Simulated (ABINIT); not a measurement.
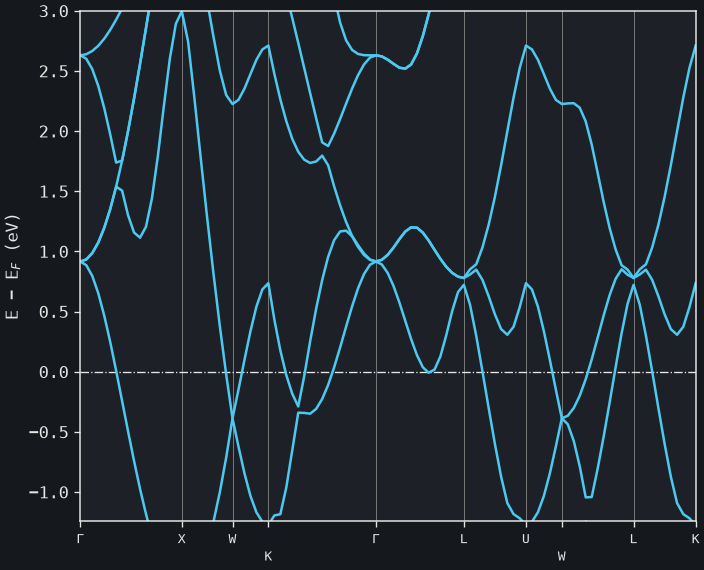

Band structure. Energies are counted from the Fermi level. The path runs straight from each named point to the next.

Q: Which Bravais lattice do the labels of the path belong to?

A: A face-centred cubic lattice: the path Γ–X–W–K–Γ–L–U–W–L–K runs through the special points of its Brillouin zone.

The material is fcc Ti, space group Fm-3m, 1 atom in the primitive cell; cubic a = 4.060 Å.

Level of theory: PBEsol, PseudoDojo NC SR PBEsol v0.4.1 standard, no spin polarisation, no spin-orbit coupling, 11×11×11 k mesh, 1143 eV cutoff, Fermi-Dirac smearing of 0.05 eV; code ABINIT 10.8.3 (patched build).

Q: Metal, semiconductor or insulator?

A: A metal: bands cross the Fermi level along this path.

The k mesh is thin for a metal, so its Fermi level is uncertain. This isn't the form of Ti at room conditions, which is hcp. Bands are joined in order of energy, so crossings between the computed points show as kinks or gaps.

The PBEsol band structure behind this took 36 s on one thread of Arm Neoverse V2. Launch command: `abinit run.abi > log 2>&1`. The host was shared with other jobs.
